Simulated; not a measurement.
**Run report: LuNi2Ge2, single-point calculation**

LuNi2Ge2 (I4/mmm, 5 atoms in the cell), computed with DFT PBEsol, scalar-relativistic, plane waves, PAW, no spin polarisation.

The structure derives from a Materials Project entry.

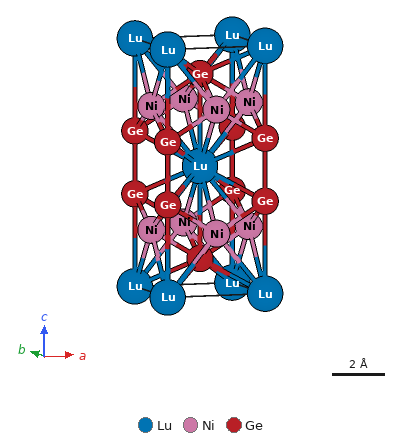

*The structure (ball-and-stick view of the cell 2 times as large as that of the calculation, set on its symmetry axes, seen slightly off an axis). An atom can appear more than once, as a periodic image.*

Input file
```yaml
crystal:
  lattice:
    - [3.9858540108, 0.0, 0.0]
    - [0.0, 3.9858540108, 0.0]
    - [-1.9929270054, -1.9929270054, 4.8354925014]
  atoms:
    - { symbol: Lu, position: [0.0, 0.0, 0.0] }
    - { symbol: Ni, position: [0.75, 0.25, 0.5] }
    - { symbol: Ni, position: [0.25, 0.75, 0.5] }
    - { symbol: Ge, position: [0.62709287, 0.62709287, 0.25418574] }
    - { symbol: Ge, position: [0.37290713, 0.37290713, 0.74581426] }
basis:
  ecutwfc: 420
  fft_grid_basis: typed
kpoints:
  mp_grid: { grid: [10, 10, 10] }
hamiltonian:
  xc: pbesol
  pseudopotentials: { kind: paw }
scf:
  occupations: { method: gaussian, width: 0.05 }
output:
  forces: true
  stress: true
  eigenvalues: true
  bader: true
  write_density: true
  volumetric_format: npy
```

Launch command:
```bash
dft run input.yaml --threads 2 --pin off --max-ram 4096MiB --backend cpu --events-out ev --progress --plain --runs-dir out
```

Log
```
Engine: dft, x86_64-unknown-linux-gnu
Pseudopotentials: kind: paw
Pseudopotential: Lu, paw, valence charge 25, recommended cutoff 420 eV (normal), Lu.paw
Pseudopotential: Ni, paw, valence charge 18, recommended cutoff 420 eV (normal), Ni.paw
Pseudopotential: Ge, paw, valence charge 14, recommended cutoff 420 eV (normal), Ge.paw
Functional definition: PBEsol
  exchange = pbesol_x
  correlation = pbesol_c
Crystal: 5 atoms, lattice volume = 76.822 Å³
Basis set: ecut = 420 eV, 1493 PW (Γ), exchange–correlation on 54×54×80 points (8 copies of the dense FFT grid, shifted against one another)
Bands: 54, of which v1, the nominal top of the filled ones, is band 45 counted from 1 (44 counted from 0)
Symmetry: 16 space group operations
Space group: I4/mmm (ITA 139), of the structure as read, at distance tolerance 4.3e-5 Å
k-points: 102 of 1000
Non-local potential: Lu, projectors of the file, l = 0: 3, l = 1: 2, l = 2: 2, l = 3: 3
Non-local potential: Ni, projectors of the file, l = 0: 3, l = 1: 2, l = 2: 3, l = 3: 1
Non-local potential: Ge, projectors of the file, l = 0: 2, l = 1: 2, l = 2: 3, l = 3: 1
PAW form: soft (Blöchl's): semilocal exchange-correlation on the pseudo side does not see the compensation charge
PAW frozen core: Lu, regenerated for the run's functional, and the local potential with it (the file was generated under x = pbe(κ = 0.804, μ = 0.2195149727645171), c = pbe(β = 0.06672455060314922))
PAW frozen core: Ni, regenerated for the run's functional, and the local potential with it (the file was generated under x = pbe(κ = 0.804, μ = 0.2195149727645171), c = pbe(β = 0.06672455060314922))
PAW frozen core: Ge, regenerated for the run's functional, and the local potential with it (the file was generated under x = pbe(κ = 0.804, μ = 0.2195149727645171), c = pbe(β = 0.06672455060314922))
PAW one-centre angular grid: Lu, 590 points (default); XC on 64 Gauss nodes
PAW one-centre angular grid: Ni, 590 points (default); XC on 64 Gauss nodes
PAW one-centre angular grid: Ge, 590 points (default); XC on 64 Gauss nodes
Initial density: superposition of atomic densities (neutral atoms: chi_scale 0, normalization atom), corrected by the library's trained network
Initial wavefunctions: pseudopotential atomic-orbital guess
Functional: x = pbesol(κ = 0.804, μ = 0.12345679012345678), c = pbesol(β = 0.046)
SCF iter   1: F=—  HF=-34731.872885 eV  |F-HF|=—  |Δ(HF+E_count)|=         —  Δρ=1.31e-2  dr2=8.32e-2  ethr=1.77e-3  ⟨swp⟩=5.2  Hψ=22957  notcnv=0  defer=1
preconditioner: auto → Kerker (q_TF=auto, 2.796 Å⁻¹)  [metal: Δε(μ)=0.004 eV  Ē_g=15.565 eV  σ=0.050 eV  W_gap=0.05  n_scr=32 (ndim 8)  ℏωp=35.7 eV  f_vac=0.000  D(μ)=3.74/eV (n_scr^D=32)]
SCF iter   2: F=—  HF=-34731.859106 eV  |F-HF|=—  |Δ(HF+E_count)|=   1.38e-2  Δρ=3.66e-3  dr2=7.48e-3  ethr=9.35e-5  ⟨swp⟩=2.6  Hψ=11724  notcnv=0  defer=269
SCF iter   3: F=—  HF=-34731.858813 eV  |F-HF|=—  |Δ(HF+E_count)|=   2.93e-4  Δρ=7.85e-4  dr2=5.92e-4  ethr=8.40e-6  ⟨swp⟩=2.0  Hψ=7970  notcnv=0  defer=269
SCF iter   4: F=—  HF=-34731.858714 eV  |F-HF|=—  |Δ(HF+E_count)|=   9.86e-5  Δρ=5.64e-4  dr2=4.13e-4  ethr=6.65e-7  ⟨swp⟩=2.9  Hψ=10642  notcnv=0  defer=269
SCF iter   5: F=—  HF=-34731.858599 eV  |F-HF|=—  |Δ(HF+E_count)|=   1.15e-4  Δρ=1.94e-4  dr2=8.33e-5  ethr=4.65e-7  ⟨swp⟩=2.1  Hψ=9218  notcnv=0  defer=269
SCF iter   6: F=—  HF=-34731.858597 eV  |F-HF|=—  |Δ(HF+E_count)|=   2.27e-6  Δρ=1.99e-4  dr2=2.69e-5  ethr=9.36e-8  ⟨swp⟩=2.0  Hψ=8803  notcnv=0  defer=269
SCF iter   7: F=—  HF=-34731.858589 eV  |F-HF|=—  |Δ(HF+E_count)|=   7.57e-6  Δρ=2.93e-5  dr2=9.73e-7  ethr=3.02e-8  ⟨swp⟩=2.0  Hψ=8630  notcnv=0  defer=269
SCF iter   8: F=—  HF=-34731.858589 eV  |F-HF|=—  |Δ(HF+E_count)|=   1.14e-7  Δρ=3.72e-5  dr2=6.47e-7  ethr=1.09e-9  ⟨swp⟩=3.0  Hψ=12501  notcnv=0  defer=269
SCF iter   9: F=-34731.858589 eV  HF=-34731.858589 eV  |F-HF|=1.64e-8  |Δ(HF+E_count)|=   9.26e-8  Δρ=4.07e-6  dr2=1.45e-8  ethr=1.12e-10  ⟨swp⟩=10.3  Hψ=34404  notcnv=0
SCF 1 converged in 9 iterations: F = -34731.858589 eV  dr2 = 1.45e-8
  greatest PAW one-centre occupation: 1.001 electrons in one spin orbital (limit 2), on the Ni atom at site 2 (counted from 0), in its partial waves of l = 1
```

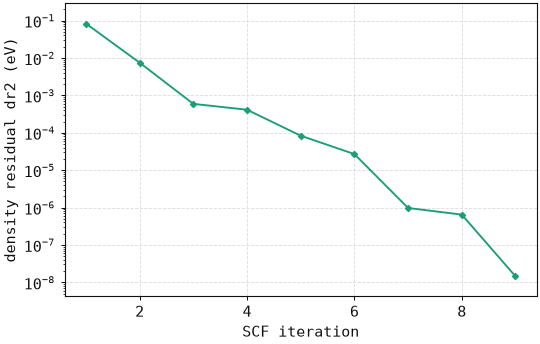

*Convergence of the self-consistent field: density residual dr2 against the SCF iteration.*

The residual falls at every step.

```
SCF converged after 9 iterations
Free energy (F): -34731.858589 eV
Harris-Foulkes:  -34731.858589 eV  (|F-HF|=1.64e-8)
Internal energy: -34731.854325 eV  (E = F + TS)
E sigma→0 (E₀):  -34731.856457 eV
Entropy (-TS):   -0.004265 eV (-0.853 meV/atom)
Fermi energy:    15.880597 eV
--- Per-component energies (eV) ---
  E_band       = -691.043217
  E_kinetic    = 1217.041388
  E_local      = -17995.361180  (includes V_loc(G=0)·N_el)
  E_nonlocal   = 2701.786364
  E_hartree    = 7666.678216
  E_xc         = -539.467438
  E_vxc        = -611.105376  (∫ρ·V_xc dr)
  E_paw        = -14410.403450  (= ΣΔE_a)
  E_vpaw       = -1336.754991  (= ΣTr[D̂ρ^β])
  E_aug_tail   = 0.001603  (compensation charges beyond the density's cutoff)
  E_ewald      = -13375.552446
  E_core_change = 3.422618  (= ΣΔE_core)
  E_smearing   = -0.004265  (= −TS)
  E_closure    = -0.000000  (closes the sum)
  Σ components = -34731.858589   (vs F -34731.858589, Δ=0.00e0)
--- Forces (eV/Å), atoms counted from 1 ---
  atom   1  Lu     0.00000000    -0.00000000     0.00000000
  atom   2  Ni     0.00000000     0.00000000    -0.00000000
  atom   3  Ni     0.00000000     0.00000000     0.00000000
  atom   4  Ge    -0.00000000     0.00000000     0.01481234
  atom   5  Ge    -0.00000000     0.00000000    -0.01481234
  max |Σ_I F_I| component: 4.34e-17 eV/Å
--- Stress (GPa, compression-positive) ---
       -1.604110       0.000000       0.000000
        0.000000      -1.604110       0.000000
        0.000000       0.000000      -1.349595
  P = ⅓ Tr σ = -1.5193 GPa (-15.193 kbar)
--- Band table (eV; the first three rows and the last of 102) ---
  k-point 0: bands = ["-87.0129", "-87.0087", "-47.5865", "-47.5811", "-47.5797", "-47.5797", "-47.5523", "-47.5523", "-40.2716", "-10.9474", "-10.9474", "-10.9427", "-8.4822", "-8.3929", "-8.3929", "-8.3232", "-8.3155", "-8.3129", "-8.3129", "-8.3055", "-8.2835", "-8.2509", "3.9026", "8.3061", "10.0531", "10.9175", "10.9175", "10.9303", "10.9486", "10.9486", "10.9543", "10.9845", "12.5106", "12.5106", "12.9978", "13.1197", "13.6603", "13.6603", "14.2169", "14.3865", "14.5651", "14.6209", "14.6209", "15.1025", "15.5514", "17.7664", "17.7664", "18.9796", "19.0943", "19.9332", "20.2814", "20.6539", "21.7326", "21.7326"]
  k-point 1: bands = ["-87.0129", "-87.0087", "-47.5865", "-47.5812", "-47.5797", "-47.5797", "-47.5523", "-47.5523", "-40.2716", "-10.9474", "-10.9474", "-10.9432", "-8.4826", "-8.3938", "-8.3938", "-8.3240", "-8.3147", "-8.3120", "-8.3120", "-8.3049", "-8.2840", "-8.2507", "3.9668", "7.9888", "10.3133", "10.9174", "10.9174", "10.9314", "10.9488", "10.9488", "10.9537", "11.0010", "12.5123", "12.5123", "13.0014", "13.0928", "13.6256", "13.6256", "14.1046", "14.4651", "14.5652", "14.6430", "14.6430", "15.1025", "15.6825", "17.8680", "17.8680", "18.8843", "19.0838", "20.0275", "20.1611", "21.0759", "21.5955", "21.5955"]
  k-point 2: bands = ["-87.0129", "-87.0087", "-47.5865", "-47.5811", "-47.5797", "-47.5797", "-47.5523", "-47.5523", "-40.2716", "-10.9474", "-10.9474", "-10.9445", "-8.4836", "-8.3962", "-8.3962", "-8.3256", "-8.3131", "-8.3097", "-8.3097", "-8.3034", "-8.2855", "-8.2502", "4.1571", "7.3588", "10.6906", "10.9173", "10.9173", "10.9344", "10.9492", "10.9492", "10.9522", "11.0714", "12.5183", "12.5183", "13.0107", "13.0768", "13.5359", "13.5359", "13.8765", "14.5654", "14.7048", "14.7048", "14.7248", "15.1025", "15.9552", "18.1363", "18.1363", "18.7194", "19.0564", "20.0524", "20.3186", "21.3150", "21.3150", "21.9093"]
  k-point 101: bands = ["-87.0108", "-87.0108", "-47.5837", "-47.5837", "-47.5828", "-47.5827", "-47.5499", "-47.5499", "-40.2690", "-11.0109", "-11.0106", "-10.9311", "-8.4816", "-8.4026", "-8.3985", "-8.3154", "-8.3144", "-8.3103", "-8.3041", "-8.3038", "-8.2844", "-8.2483", "5.8499", "8.1168", "10.4110", "10.4885", "10.9428", "10.9434", "10.9535", "10.9625", "10.9641", "10.9706", "10.9862", "12.5730", "12.8670", "12.8972", "13.1185", "13.5379", "13.5994", "13.6331", "14.3494", "14.3495", "14.3679", "14.3960", "15.4095", "15.4422", "17.7800", "19.6438", "20.7979", "20.9850", "21.2208", "21.3352", "21.8766", "23.2575"]
--- Bader charges: 5 sites ---
  site symbol  charge [e]  shift [e]
     0     Lu      1.5993     0.0000
     1     Ni     -0.3877     0.0032
     2     Ni     -0.3877     0.0032
     3     Ge     -0.4119     0.0032
     4     Ge     -0.4121     0.0032
  estimated error of the sums over rays = 8.7e-4 e
```

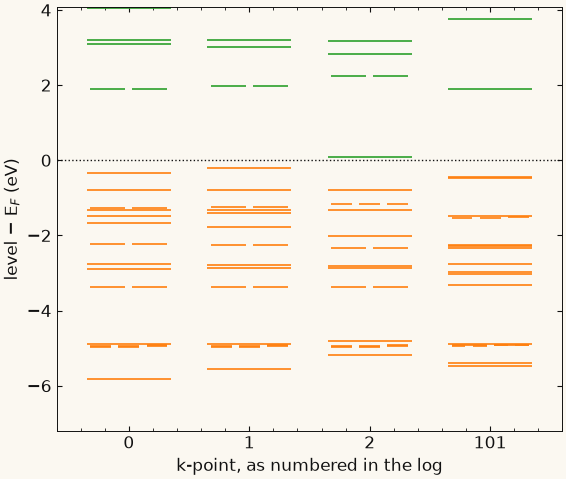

*Kohn–Sham levels near the Fermi level (dotted) at the few k-points that the log prints; levels within 0.02 eV of each other stand side by side.*

The system is metallic on the full mesh.

Key numbers

| quantity | value |
| --- | --- |
| outcome | converged |
| space group (tolerance 0.01 Å) | I4/mmm (139) |
| electrons treated | 89 |
| free energy | −34731.8586 eV |
| Fermi energy | 15.881 eV |
| gap on the k-point mesh | none (metallic) |
| pressure | −1.52 GPa |
| largest force (length of the vector) | 0.015 eV/Å |
| hardware | 2 threads of Intel Xeon @ 2.70GHz, 189 GiB of memory available, shared host |
| wall time | 36 s (CPU time 71 s) |
| peak memory | 0.63 GiB |

Remarks

The run has no spin polarisation, so a magnetic state may lie lower.
